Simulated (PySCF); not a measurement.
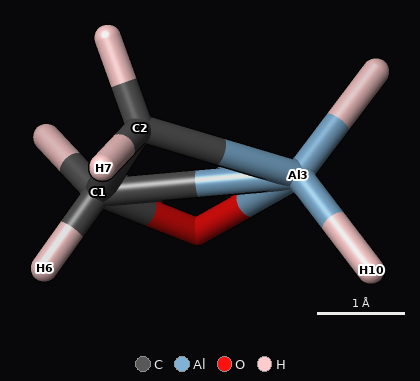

**Figure 1.** The structure (stick view, seen at a tilt; atoms are numbered from 1 in the order of the input). Sticks mark near contacts. Bond lengths as drawn: Al–C 2.07 to 2.36 Å, Al–H 1.60 Å, Al–O 1.76 Å, C–C 1.54 Å, C–H 1.10 Å and C–O 1.42 Å.

# Run report: C2H6AlO (charge −1), GW calculation

C2H6AlO, charge −1, computed with G0W0 (TPSSh)/def2-SVP, RKS (PySCF 2.14.0).

The geometry comes from this level: GFN2-xTB.

## The program's output
```
PySCF version 2.14.0

[INPUT] num. atoms = 10
[INPUT] num. electrons = 40
[INPUT] charge = -1
[INPUT] spin (= nelec alpha-beta = 2S) = 0
[INPUT] symmetry False subgroup None
[INPUT] Mole.unit = bohr
[INPUT] Symbol           X                Y                Z      unit          X                Y                Z       unit  Magmom
[INPUT]  1 C     -0.939909745074   0.525169751902  -0.159640064282 AA   -1.776172000000   0.992427000000  -0.301676000000 Bohr   0.0
[INPUT]  2 C      0.372969919206   0.200530116547  -0.891420178883 AA    0.704811000000   0.378947000000  -1.684540000000 Bohr   0.0
[INPUT]  3 Al     0.729579795759  -0.742080019835   0.918950094104 AA    1.378706000000  -1.402328000000   1.736564000000 Bohr   0.0
[INPUT]  4 O     -0.880349791631  -0.062700091013   1.132530249849 AA   -1.663620000000  -0.118486000000   2.140172000000 Bohr   0.0
[INPUT]  5 H     -1.826459906085   0.127679877451  -0.679820204261 AA   -3.451509000000   0.241280000000  -1.284674000000 Bohr   0.0
[INPUT]  6 H     -1.099569918090   1.608639982526  -0.039979867462 AA   -2.077886000000   3.039889000000  -0.075551000000 Bohr   0.0
[INPUT]  7 H      0.863360028097   1.131840202766  -1.208849774740 AA    1.631514000000   2.138868000000  -2.284395000000 Bohr   0.0
[INPUT]  8 H      0.155399767290  -0.354790036125  -1.815500116870 AA    0.293663000000  -0.670456000000  -3.430798000000 Bohr   0.0
[INPUT]  9 H      0.773730108820  -2.341110144211   0.887659845622 AA    1.462138000000  -4.424057000000   1.677434000000 Bohr   0.0
[INPUT] 10 H      1.851240216518  -0.093190223552   1.856059962555 AA    3.498337000000  -0.176104000000   3.507445000000 Bohr   0.0

nuclear repulsion = 161.099430293054
number of shells = 44
number of NR pGTOs = 150
number of NR cGTOs = 90
basis = def2-svp
ecp = {}

******** <class 'pyscf.dft.rks.RKS'> ********
method = RKS
initial guess = minao
damping factor = 0
level_shift factor = 0
DIIS = <class 'pyscf.scf.diis.CDIIS'>
diis_start_cycle = 1
diis_space = 8
diis_damp = 0
SCF conv_tol = 1e-10
SCF conv_tol_grad = None
SCF max_cycles = 50
direct_scf = True
direct_scf_tol = 1e-13
XC library pyscf.dft.libxc version 7.0.0
    S. Lehtola, C. Steigemann, M. J.T. Oliveira, and M. A.L. Marques.,  SoftwareX 7, 1–5 (2018)
XC functionals = tpssh
radial grids:
    Treutler-Ahlrichs [JCP 102, 346 (1995); DOI:10.1063/1.469408] (M4) radial grids

becke partition: Becke, JCP 88, 2547 (1988); DOI:10.1063/1.454033
pruning grids: <function nwchem_prune>
grids dens level: 4
symmetrized grids: False
atomic radii adjust function: <function treutler_atomic_radii_adjust>
small_rho_cutoff = 0
Set gradient conv threshold to 1e-05
Initial guess from minao.
tot grids = 208416
init E= -397.373651213096
  HOMO = -0.306397230388464  LUMO = -0.0398582570438717  gap/eV = 7.25289
cycle= 1 E= -397.179694929829  delta_E= 0.194  |g|= 0.88  |ddm|= 3.08
  HOMO = 0.175296192425455  LUMO = 0.242034395522398  gap/eV = 1.81604
cycle= 2 E= -396.619917390007  delta_E= 0.56  |g|= 1.81  |ddm|= 5.08
  HOMO = -0.00705168300744852  LUMO = 0.212181735444509  gap/eV = 5.96565
cycle= 3 E= -397.347211508083  delta_E= -0.727  |g|= 0.192  |ddm|= 4.27
  HOMO = -0.0255930186932076  LUMO = 0.201648046184323  gap/eV = 6.18354
cycle= 4 E= -397.352823865169  delta_E= -0.00561  |g|= 0.122  |ddm|= 0.353
  HOMO = -0.0271508972271319  LUMO = 0.203075474020358  gap/eV = 6.26478
cycle= 5 E= -397.356679459283  delta_E= -0.00386  |g|= 0.0113  |ddm|= 0.138
  HOMO = -0.0275617295517039  LUMO = 0.204568942578  gap/eV = 6.31660
cycle= 6 E= -397.356719914932  delta_E= -4.05e-05  |g|= 0.00353  |ddm|= 0.0212
  HOMO = -0.0275056153373696  LUMO = 0.204514276062859  gap/eV = 6.31358
cycle= 7 E= -397.356722851774  delta_E= -2.94e-06  |g|= 0.000872  |ddm|= 0.00407
  HOMO = -0.0276224361718138  LUMO = 0.204455489452529  gap/eV = 6.31516
cycle= 8 E= -397.356723046036  delta_E= -1.94e-07  |g|= 0.000174  |ddm|= 0.0013
  HOMO = -0.0276098190384562  LUMO = 0.204472928874713  gap/eV = 6.31529
cycle= 9 E= -397.356723055111  delta_E= -9.08e-09  |g|= 2.93e-05  |ddm|= 0.000297
  HOMO = -0.0276110183161915  LUMO = 0.204471422326001  gap/eV = 6.31528
cycle= 10 E= -397.356723055331  delta_E= -2.21e-10  |g|= 3.6e-06  |ddm|= 4.75e-05
  HOMO = -0.0276104894452569  LUMO = 0.204471741475081  gap/eV = 6.31528
cycle= 11 E= -397.356723055333  delta_E= -2.16e-12  |g|= 6.67e-07  |ddm|= 5.5e-06
  HOMO = -0.0276105244998535  LUMO = 0.204471651872727  gap/eV = 6.31528
```

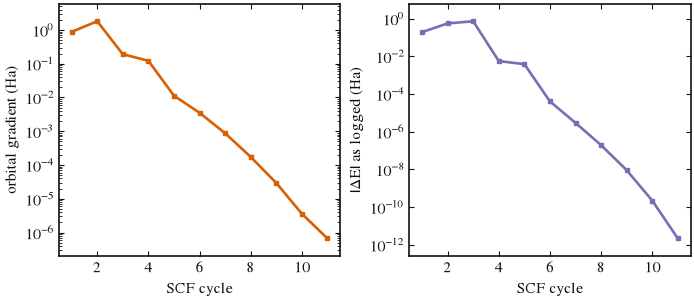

**Figure 2.** Convergence of the self-consistent field: orbital gradient and size of the energy change against the SCF cycle. The residual comes down, with one marked jump up, by a factor of about 2, at step 2.

```
Extra cycle  E= -397.356723055334  delta_E= -2.27e-13  |g|= 6.13e-07  |ddm|= 1.72e-06
converged SCF energy = -397.356723055334
total energy: -397.35672306 hartree

******** <class 'pyscf.gw.gw_ac.GWAC'> ********
method = GWAC
GW nocc = 20, nvir = 70
frozen orbitals = None
off-diagonal self-energy = False
GW density matrix = False
density-fitting for exchange = False
outcore for self-energy= False
broadening parameter = 5.000e-03
number of grids = 100
analytic continuation method = pade
imaginary frequency cutoff = 5.0
Pade points = 18
Pade step ratio = 0.667
use perturbative linearized QP eqn = False
QPE max iter = 100
QPE tolerance = 1.0e-06

Starting get_sigma_diag main loop with 100 frequency points.
   0    1    2    3    4    5    6    7    8    9   10   11
  12   13   14   15   16   17   18   19   20   21   22   23
  24   25   26   27   28   29   30   31   32   33   34   35
  36   37   38   39   40   41   42   43   44   45   46   47
  48   49   50   51   52   53   54   55   56   57   58   59
  60   61   62   63   64   65   66   67   68   69   70   71
  72   73   74   75   76   77   78   79   80   81   82   83
  84   85   86   87   88   89   90   91   92   93   94   95
  96   97   98   99
Finished get_sigma_diag main loop.

WARN: GW QP energies may not be sorted from min to max

orbital   mean field (eV)   quasiparticle (eV)
  19      -0.8890      -3.1616
  20      -0.7513      -3.1765
  21       5.5640       7.9292
  22       5.9529       8.2519
```

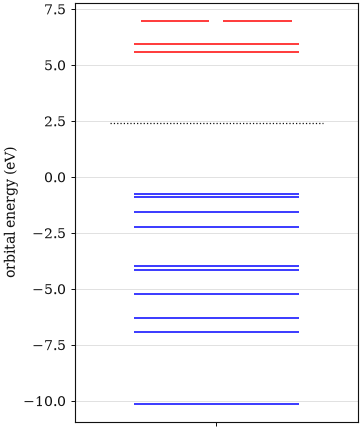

**Figure 3.** Orbital energies near the frontier; the dotted line parts filled from empty levels, and levels within 0.02 eV of each other stand side by side. Highest filled −0.75 eV, lowest empty 5.56 eV, 6.31 eV apart.

The run was set up as follows.

## Input (job.py)
```python
from pyscf import gto, dft, gw

mol = gto.Mole()
mol.atom = '''
C     -1.776172     0.992427    -0.301676
C      0.704811     0.378947    -1.684540
Al     1.378706    -1.402328     1.736564
O     -1.663620    -0.118486     2.140172
H     -3.451509     0.241280    -1.284674
H     -2.077886     3.039889    -0.075551
H      1.631514     2.138868    -2.284395
H      0.293663    -0.670456    -3.430798
H      1.462138    -4.424057     1.677434
H      3.498337    -0.176104     3.507445
'''
mol.basis = 'def2-svp'
mol.charge = -1
mol.max_memory = 1860
mol.verbose = 4
mol.unit = 'bohr'
mol.build()

mf = dft.RKS(mol, xc='tpssh')
mf.conv_tol = 1e-10
mf.grids.level = 4
mf.kernel()
if not mf.converged:
    mf = mf.newton().run(mf.mo_coeff, mf.mo_occ)

etot = mf.e_tot
print(f'total energy: {etot:.8f} hartree')

nocc = mol.nelec[0]
orbs = list(range(max(0, nocc - 2), min(mol.nao, nocc + 2)))
mygw = gw.GW(mf, freq_int='ac')
mygw.orbs = orbs
mygw.kernel()
print('orbital   mean field (eV)   quasiparticle (eV)')
for p in orbs:
    print('%4d %12.4f %12.4f' % (p + 1, mf.mo_energy[p] * 27.211386, mygw.mo_energy[p] * 27.211386))
```

Launched with:
```bash
OMP_NUM_THREADS=1 python job.py
```

## Results in brief

- outcome: converged
- total energy: −397.356723 hartree
- basis functions: 90
- HOMO: −0.75 eV
- LUMO: 5.56 eV
- hardware: 1 thread of Arm Neoverse V2, 24 GiB of memory available, shared host
- wall time: 32 s
- peak memory: 0.51 GiB
